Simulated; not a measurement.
# SiO (singlet): PBE0, B3LYP, BHLYP over a scan of the distance Si1–O2, 6-31G

Aim: run SiO (singlet) with these functionals over a scan of the distance Si1–O2, and hold them against the top wave-function level at the same points.

The runs use an electronic-structure code, Gaussian basis; 6-31G, all electrons in the functionals.

To be run: PBE0, B3LYP, BHLYP, at 1.225 Å; 1.355 Å; 1.509 Å; 1.679 Å; 1.878 Å; 2.077 Å; 2.383 Å; 2.770 Å; 3.259 Å; 4.140 Å; 5.171 Å.

24 further runs of the same task are left out: 3 for a known fault of the program, 17 that didn't finish, 4 set aside as unsound or not needed.

## Step 1: What is computed

The geometry derives from a PBE0/def2-TZVP stationary point (not a proven minimum). One bond is set to the value named and the two fragments are kept rigid.

2 atoms, charge 0, spin multiplicity 1.

Atoms are counted from 1 here; the program's logs count them from 0.

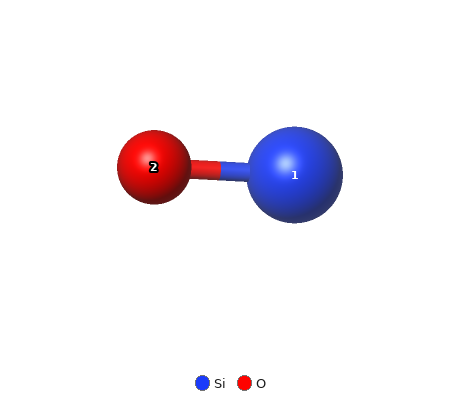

The geometry (silicon blue, oxygen red); atoms are numbered from 1 in the order of the file.

Coordinates:

```
atom   x (Å)   y (Å)   z (Å)
 Si1  0.0000  0.0000  0.0000
  O2  0.0000  0.0000  1.5088
```

No dispersion term is added. B3LYP takes the VWN-RPA correlation.

The geometry shown and the zero of energy belong to the point 1.509 Å. The yardstick, FCI, and other wave-function levels (R restricted, U unrestricted, valence and pair active spaces) come from earlier runs.

## Step 2: PBE0, 1.225 Å

Input file in.yaml:

```yaml
crystal:
  periodic: [false, false, false]
  atoms:
    - {symbol: Si, position_ang: [0.000000, 0.000000, 0.000000]}
    - {symbol: O, position_ang: [0.000000, 0.000000, 1.225000]}
basis:
  gaussian: {orbitals: 6-31G}
hamiltonian: {xc: {name: PBE0}}
output: {orbitals: {seedname: orbitals}}
```

The run is started by

```console
dft run in.yaml --threads 1 --pin off --events-out ev --progress --plain --max-ram 2393MiB
```

The program printed, shortened:

```text
Functional definition: PBE0
  name "PBE0"
  cite "Adamo & Barone, J. Chem. Phys. 110, 6158 (1999) doi:10.1063/1.478522"
  cite "Perdew, Burke & Ernzerhof, Phys. Rev. Lett. 77, 3865 (1996) doi:10.1103/PhysRevLett.77.3865"
  parent pbe
[...]
220 factors; integrals over basis functions are off by at most 9.3e-5 eV
[...]
mean field -9910.64700693 eV, -364.2095598270 hartree, gradient 1.3e-5 eV, S^2 0.000000; 0 other end points of the search recorded, 0 dependent functions left out
reference -9910.64702518 eV, -364.2095604977 hartree; 11, 11 occupied and 11, 11 virtual orbitals, 220 factors
Total energy: -9910.64702518 eV, -364.2095604977 hartree
```

Wall time 0.24 s (1 thread of Arm Neoverse V2, shared host).

## Step 3: PBE0, 1.355 Å

Input file in.yaml:

```yaml
crystal:
  periodic: [false, false, false]
  atoms:
    - {symbol: Si, position_ang: [0.000000, 0.000000, 0.000000]}
    - {symbol: O, position_ang: [0.000000, 0.000000, 1.355000]}
basis:
  gaussian: {orbitals: 6-31G}
hamiltonian: {xc: {name: PBE0}}
output: {forces: true, orbitals: {seedname: orbitals}}
```

Same command.

The program printed, shortened:

```text
Functional definition: PBE0
  name "PBE0"
  cite "Adamo & Barone, J. Chem. Phys. 110, 6158 (1999) doi:10.1063/1.478522"
  cite "Perdew, Burke & Ernzerhof, Phys. Rev. Lett. 77, 3865 (1996) doi:10.1103/PhysRevLett.77.3865"
  parent pbe
[...]
218 factors; integrals over basis functions are off by at most 1.1e-4 eV
[...]
mean field -9914.91258857 eV, -364.3663170609 hartree, gradient 8.8e-6 eV, S^2 0.000000; 0 other end points of the search recorded, 0 dependent functions left out
[...]
reference -9914.91260666 eV, -364.3663177256 hartree; 11, 11 occupied and 11, 11 virtual orbitals, 218 factors
Total energy: -9914.91260666 eV, -364.3663177256 hartree
Atom 0 at     0.000000     0.000000     0.000000 Å, force    -0.000000    -0.000000   -20.774309 eV/Å
Atom 1 at     0.000000     0.000000     1.355000 Å, force     0.000000     0.000000    20.774309 eV/Å
Dipole moment:     0.000000    -0.000000    -0.500409 e Å
```

Wall time 0.3 s (1 thread of Arm Neoverse V2, shared host).

## Step 4: PBE0, 1.509 Å

Input file in.yaml:

```yaml
crystal:
  periodic: [false, false, false]
  atoms:
    - {symbol: Si, position_ang: [0.000000, 0.000000, 0.000000]}
    - {symbol: O, position_ang: [0.000000, 0.000000, 1.508831]}
basis:
  gaussian: {orbitals: 6-31G}
hamiltonian: {xc: {name: PBE0}}
output: {orbitals: {seedname: orbitals}}
```

Launched as before.

The program printed, shortened:

```text
Functional definition: PBE0
  name "PBE0"
  cite "Adamo & Barone, J. Chem. Phys. 110, 6158 (1999) doi:10.1063/1.478522"
  cite "Perdew, Burke & Ernzerhof, Phys. Rev. Lett. 77, 3865 (1996) doi:10.1103/PhysRevLett.77.3865"
  parent pbe
[...]
216 factors; integrals over basis functions are off by at most 1.2e-4 eV
[...]
mean field -9916.71646298 eV, -364.4326082227 hartree, gradient 8.5e-5 eV, S^2 0.000000; 0 other end points of the search recorded, 0 dependent functions left out
reference -9916.71648110 eV, -364.4326088885 hartree; 11, 11 occupied and 11, 11 virtual orbitals, 216 factors
Total energy: -9916.71648110 eV, -364.4326088885 hartree
```

It took 0.24 s on 1 thread of Arm Neoverse V2, shared host.

## Step 5: PBE0, 1.679 Å

Input file in.yaml:

```yaml
crystal:
  periodic: [false, false, false]
  atoms:
    - {symbol: Si, position_ang: [0.000000, 0.000000, 0.000000]}
    - {symbol: O, position_ang: [0.000000, 0.000000, 1.679000]}
basis:
  gaussian: {orbitals: 6-31G}
magnetization: {spin_polarized: true, initial_magnetization: 0}
hamiltonian: {xc: {name: PBE0}}
output: {forces: true, orbitals: {seedname: orbitals}}
```

Launched as before.

The program printed, shortened:

```text
Functional definition: PBE0
  name "PBE0"
  cite "Adamo & Barone, J. Chem. Phys. 110, 6158 (1999) doi:10.1063/1.478522"
  cite "Perdew, Burke & Ernzerhof, Phys. Rev. Lett. 77, 3865 (1996) doi:10.1103/PhysRevLett.77.3865"
  parent pbe
[...]
215 factors; integrals over basis functions are off by at most 1.3e-4 eV
[...]
mean field -9916.72618149 eV, -364.4329653712 hartree, gradient 4.8e-5 eV, S^2 0.000000; 1 other end points of the search recorded, 0 dependent functions left out
[...]
reference -9916.72619951 eV, -364.4329660336 hartree; 11, 11 occupied and 11, 11 virtual orbitals, 215 factors
Total energy: -9916.72619951 eV, -364.4329660336 hartree
Atom 0 at     0.000000     0.000000     0.000000 Å, force    -0.000000     0.000000     3.392525 eV/Å
Atom 1 at     0.000000     0.000000     1.679000 Å, force     0.000000    -0.000000    -3.392525 eV/Å
Dipole moment:    -0.000000     0.000000    -0.655352 e Å
```

Wall time 0.54 s (1 thread of Arm Neoverse V2, shared host).

From the report: ⟨S²⟩ of the determinant 0.000 (pure singlet: 0.00).

From 1.509 Å: -0.2 kcal/mol.

## Step 6: PBE0, 1.878 Å

Edit in.yaml of step 5 so:

```diff
@@ -4,3 +4,3 @@
     - {symbol: Si, position_ang: [0.000000, 0.000000, 0.000000]}
-    - {symbol: O, position_ang: [0.000000, 0.000000, 1.679000]}
+    - {symbol: O, position_ang: [0.000000, 0.000000, 1.878000]}
 basis:
```

The command is unchanged.

The program printed, shortened:

```text
Functional definition: PBE0
  name "PBE0"
  cite "Adamo & Barone, J. Chem. Phys. 110, 6158 (1999) doi:10.1063/1.478522"
  cite "Perdew, Burke & Ernzerhof, Phys. Rev. Lett. 77, 3865 (1996) doi:10.1103/PhysRevLett.77.3865"
  parent pbe
[...]
215 factors; integrals over basis functions are off by at most 1.8e-4 eV
[...]
mean field -9915.64135500 eV, -364.3930987330 hartree, gradient 3.8e-6 eV, S^2 0.000000; 2 other end points of the search recorded, 0 dependent functions left out
[...]
reference -9915.64137215 eV, -364.3930993635 hartree; 11, 11 occupied and 11, 11 virtual orbitals, 215 factors
Total energy: -9915.64137215 eV, -364.3930993635 hartree
Atom 0 at     0.000000     0.000000     0.000000 Å, force     0.000000    -0.000000     6.811900 eV/Å
Atom 1 at     0.000000     0.000000     1.878000 Å, force    -0.000000     0.000000    -6.811900 eV/Å
Dipole moment:    -0.000000    -0.000000    -0.745777 e Å
```

It took 0.69 s on 1 thread of Arm Neoverse V2, shared host.

From the report: ⟨S²⟩ of the determinant 0.000 (pure singlet: 0.00).

From 1.509 Å: +24.8 kcal/mol.

## Step 7: PBE0, 2.077 Å

Input file in.yaml:

```yaml
crystal:
  periodic: [false, false, false]
  atoms:
    - {symbol: Si, position_ang: [0.000000, 0.000000, 0.000000]}
    - {symbol: O, position_ang: [0.000000, 0.000000, 2.077000]}
basis:
  gaussian: {orbitals: 6-31G}
magnetization: {spin_polarized: true, initial_magnetization: 0}
hamiltonian: {xc: {name: PBE0}}
output: {orbitals: {seedname: orbitals}}
```

The command is unchanged.

The program printed, shortened:

```text
Functional definition: PBE0
  name "PBE0"
  cite "Adamo & Barone, J. Chem. Phys. 110, 6158 (1999) doi:10.1063/1.478522"
  cite "Perdew, Burke & Ernzerhof, Phys. Rev. Lett. 77, 3865 (1996) doi:10.1103/PhysRevLett.77.3865"
  parent pbe
[...]
215 factors; integrals over basis functions are off by at most 2.1e-4 eV
[...]
mean field -9914.31063110 eV, -364.3441955317 hartree, gradient 5.3e-6 eV, S^2 0.501786; 5 other end points of the search recorded, 0 dependent functions left out
reference -9914.31064888 eV, -364.3441961854 hartree; 11, 11 occupied and 11, 11 virtual orbitals, 215 factors
Total energy: -9914.31064888 eV, -364.3441961854 hartree
```

It took 1.1 s on 1 thread of Arm Neoverse V2, shared host.

From the report: ⟨S²⟩ of the determinant 0.502 (pure singlet: 0.00). The determinant is far from a pure spin state, so its energy mixes those of several spin states (harmless only where they are near-degenerate, as at dissociation).

From 1.509 Å: +55.5 kcal/mol.

## Step 8: PBE0, 2.383 Å

Edit in.yaml of step 7 so:

```diff
@@ -4,3 +4,3 @@
     - {symbol: Si, position_ang: [0.000000, 0.000000, 0.000000]}
-    - {symbol: O, position_ang: [0.000000, 0.000000, 2.077000]}
+    - {symbol: O, position_ang: [0.000000, 0.000000, 2.383000]}
 basis:
```

Launched as before.

The program printed, shortened:

```text
Functional definition: PBE0
  name "PBE0"
  cite "Adamo & Barone, J. Chem. Phys. 110, 6158 (1999) doi:10.1063/1.478522"
  cite "Perdew, Burke & Ernzerhof, Phys. Rev. Lett. 77, 3865 (1996) doi:10.1103/PhysRevLett.77.3865"
  parent pbe
[...]
215 factors; integrals over basis functions are off by at most 2.2e-4 eV
[...]
mean field -9912.78112854 eV, -364.2879873493 hartree, gradient 6.5e-6 eV, S^2 1.031512; 12 other end points of the search recorded, 0 dependent functions left out
reference -9912.78114697 eV, -364.2879880269 hartree; 11, 11 occupied and 11, 11 virtual orbitals, 215 factors
Total energy: -9912.78114697 eV, -364.2879880269 hartree
```

Run time: 1.8 s. Hardware: 1 thread of Arm Neoverse V2, shared host.

From the report: ⟨S²⟩ of the determinant 1.032 (pure singlet: 0.00). The determinant is far from a pure spin state, so its energy mixes those of several spin states (harmless only where they are near-degenerate, as at dissociation).

From 1.509 Å: +90.8 kcal/mol.

## Step 9: PBE0, 2.770 Å

Edit in.yaml of step 8 so:

```diff
@@ -4,3 +4,3 @@
     - {symbol: Si, position_ang: [0.000000, 0.000000, 0.000000]}
-    - {symbol: O, position_ang: [0.000000, 0.000000, 2.383000]}
+    - {symbol: O, position_ang: [0.000000, 0.000000, 2.770000]}
 basis:
```

Same command.

The program printed, shortened:

```text
Functional definition: PBE0
  name "PBE0"
  cite "Adamo & Barone, J. Chem. Phys. 110, 6158 (1999) doi:10.1063/1.478522"
  cite "Perdew, Burke & Ernzerhof, Phys. Rev. Lett. 77, 3865 (1996) doi:10.1103/PhysRevLett.77.3865"
  parent pbe
[...]
215 factors; integrals over basis functions are off by at most 2.9e-4 eV
[...]
mean field -9911.63585883 eV, -364.2458994641 hartree, gradient 1.0e-5 eV, S^2 1.424978; 11 other end points of the search recorded, 0 dependent functions left out
reference -9911.63587816 eV, -364.2459001743 hartree; 11, 11 occupied and 11, 11 virtual orbitals, 215 factors
Total energy: -9911.63587816 eV, -364.2459001743 hartree
```

Wall time 2.1 s (1 thread of Arm Neoverse V2, shared host).

From the report: ⟨S²⟩ of the determinant 1.425 (pure singlet: 0.00). The determinant is far from a pure spin state, so its energy mixes those of several spin states (harmless only where they are near-degenerate, as at dissociation).

From 1.509 Å: +117.2 kcal/mol.

## Step 10: PBE0, 3.259 Å

Edit in.yaml of step 9 so:

```diff
@@ -4,3 +4,3 @@
     - {symbol: Si, position_ang: [0.000000, 0.000000, 0.000000]}
-    - {symbol: O, position_ang: [0.000000, 0.000000, 2.770000]}
+    - {symbol: O, position_ang: [0.000000, 0.000000, 3.259000]}
 basis:
```

Same command.

The program printed, shortened:

```text
Functional definition: PBE0
  name "PBE0"
  cite "Adamo & Barone, J. Chem. Phys. 110, 6158 (1999) doi:10.1063/1.478522"
  cite "Perdew, Burke & Ernzerhof, Phys. Rev. Lett. 77, 3865 (1996) doi:10.1103/PhysRevLett.77.3865"
  parent pbe
[...]
215 factors; integrals over basis functions are off by at most 2.4e-4 eV
[...]
mean field -9911.04427007 eV, -364.2241589779 hartree, gradient 2.7e-6 eV, S^2 1.758188; 15 other end points of the search recorded, 0 dependent functions left out
reference -9911.04428894 eV, -364.2241596716 hartree; 11, 11 occupied and 11, 11 virtual orbitals, 215 factors
Total energy: -9911.04428894 eV, -364.2241596716 hartree
```

Run time: 4.4 s. Hardware: 1 thread of Arm Neoverse V2, shared host.

From the report: ⟨S²⟩ of the determinant 1.758 (pure singlet: 0.00). The determinant is far from a pure spin state, so its energy mixes those of several spin states (harmless only where they are near-degenerate, as at dissociation).

From 1.509 Å: +130.8 kcal/mol.

## Step 11: PBE0, 4.140 Å

Input file in.yaml:

```yaml
crystal:
  periodic: [false, false, false]
  atoms:
    - {symbol: Si, position_ang: [0.000000, 0.000000, 0.000000]}
    - {symbol: O, position_ang: [0.000000, 0.000000, 4.140000]}
basis:
  gaussian: {orbitals: 6-31G}
magnetization: {spin_polarized: true, initial_magnetization: 0}
hamiltonian: {xc: {name: PBE0}}
output: {forces: true, orbitals: {seedname: orbitals}}
```

Same command.

The program printed, shortened:

```text
Functional definition: PBE0
  name "PBE0"
  cite "Adamo & Barone, J. Chem. Phys. 110, 6158 (1999) doi:10.1063/1.478522"
  cite "Perdew, Burke & Ernzerhof, Phys. Rev. Lett. 77, 3865 (1996) doi:10.1103/PhysRevLett.77.3865"
  parent pbe
[...]
215 factors; integrals over basis functions are off by at most 4.1e-4 eV
[...]
mean field -9910.72466296 eV, -364.2124136332 hartree, gradient 1.6e-6 eV, S^2 1.948105; 9 other end points of the search recorded, 0 dependent functions left out
[...]
reference -9910.72468454 eV, -364.2124144263 hartree; 11, 11 occupied and 11, 11 virtual orbitals, 215 factors
Total energy: -9910.72468454 eV, -364.2124144263 hartree
Atom 0 at     0.000000     0.000000     0.000000 Å, force     0.000000     0.000000     0.148669 eV/Å
Atom 1 at     0.000000     0.000000     4.140000 Å, force    -0.000000    -0.000000    -0.148669 eV/Å
Dipole moment:    -0.000000    -0.000000    -0.176870 e Å
```

Run time: 6 s. Hardware: 1 thread of Arm Neoverse V2, shared host.

From the report: ⟨S²⟩ of the determinant 1.948 (pure singlet: 0.00). The determinant is far from a pure spin state, so its energy mixes those of several spin states (harmless only where they are near-degenerate, as at dissociation).

From 1.509 Å: +138.2 kcal/mol.

## Step 12: PBE0, 5.171 Å

Input file in.yaml:

```yaml
crystal:
  periodic: [false, false, false]
  atoms:
    - {symbol: Si, position_ang: [0.000000, 0.000000, 0.000000]}
    - {symbol: O, position_ang: [0.000000, 0.000000, 5.171000]}
basis:
  gaussian: {orbitals: 6-31G}
magnetization: {spin_polarized: true, initial_magnetization: 0}
hamiltonian: {xc: {name: PBE0}}
output: {orbitals: {seedname: orbitals}}
```

The command is unchanged.

The program printed, shortened:

```text
Functional definition: PBE0
  name "PBE0"
  cite "Adamo & Barone, J. Chem. Phys. 110, 6158 (1999) doi:10.1063/1.478522"
  cite "Perdew, Burke & Ernzerhof, Phys. Rev. Lett. 77, 3865 (1996) doi:10.1103/PhysRevLett.77.3865"
  parent pbe
[...]
215 factors; integrals over basis functions are off by at most 1.4e-4 eV
[...]
mean field -9910.65941598 eV, -364.2100158511 hartree, gradient 5.2e-7 eV, S^2 1.997065; 9 other end points of the search recorded, 0 dependent functions left out
reference -9910.65943784 eV, -364.2100166543 hartree; 11, 11 occupied and 11, 11 virtual orbitals, 215 factors
Total energy: -9910.65943784 eV, -364.2100166543 hartree
```

It took 4.9 s on 1 thread of Arm Neoverse V2, shared host.

From the report: ⟨S²⟩ of the determinant 1.997 (pure singlet: 0.00). The determinant is far from a pure spin state, so its energy mixes those of several spin states (harmless only where they are near-degenerate, as at dissociation).

From 1.509 Å: +139.7 kcal/mol.

[end of part 1 of 3]
